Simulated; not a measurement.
# Reflectivity of NbC

Niobocarbide (NbC) in the cubic space group Fm3̄m; a = 4.469 Å. The program computed the response with r²SCAN, for independent particles, on a mesh of 14 × 14 × 14 k-points. The carriers enter as a Drude term with a damping of 0.03 eV, which is set by hand.

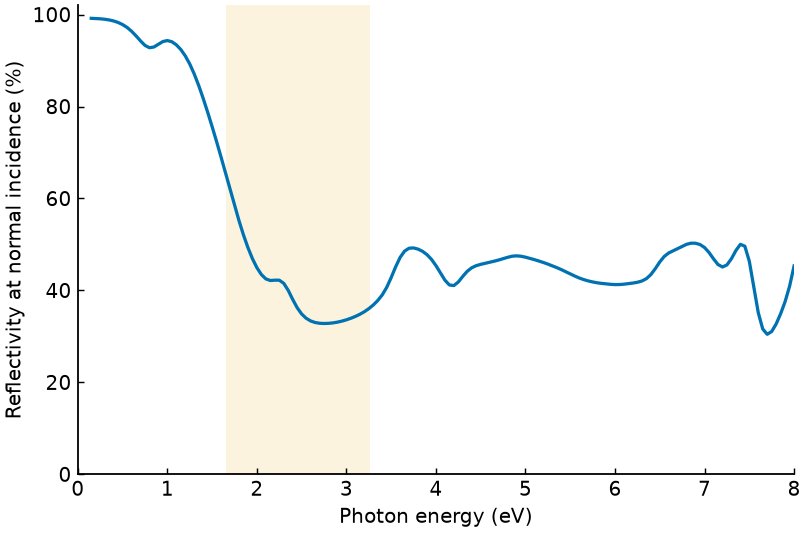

At 0.5 eV the metal reflects 98 % of the light. Within the visible range (shaded) the value runs between 33 and 66 %. Reflectivity falls under one half at 1.9 eV. The carriers alone would have a plasma energy of 7.7 eV; transitions between bands shape the curve as well.

Local fields are left out.

Cost of the run (SCF and optical response, r2SCAN, NbC, 2 atoms, k-mesh 11×11×11, cutoff 500 eV, dense mesh 14×14×14): 10 s of wall time on 4 threads of Intel Xeon Platinum 8488C (Sapphire Rapids), shared host.
